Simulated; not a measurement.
# Which axis? Three views of CsCuS₄

CsCuS₄ (space group P2₁2₁2₁, No. 19); a = 5.241 Å, b = 8.930 Å and c = 13.750 Å. The picture shows the structure after relaxing cell and atoms with r²SCAN.

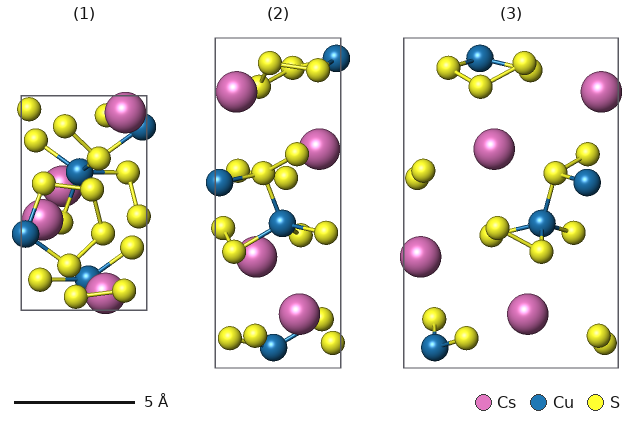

**Panel (1) looks down which axis?** Down c: its outline is spanned by a and b (5.24 by 8.93 Å), which the scale bar confirms.

**Panel (2) looks down which axis?** Down b: its outline is spanned by a and c (5.24 by 13.75 Å), which the scale bar confirms.

**Panel (3) looks down which axis?** Down a: its outline is spanned by b and c (8.93 by 13.75 Å), which the scale bar confirms.

Whether CsCuS₄ takes this structure at room conditions isn't tested here.

Cost of the run (cell relaxation, r2SCAN, CsCuS4, 24 atoms, k-mesh 5×3×2, cutoff 500 eV): 10 min of wall time on 4 threads of Arm Neoverse N1, shared host.
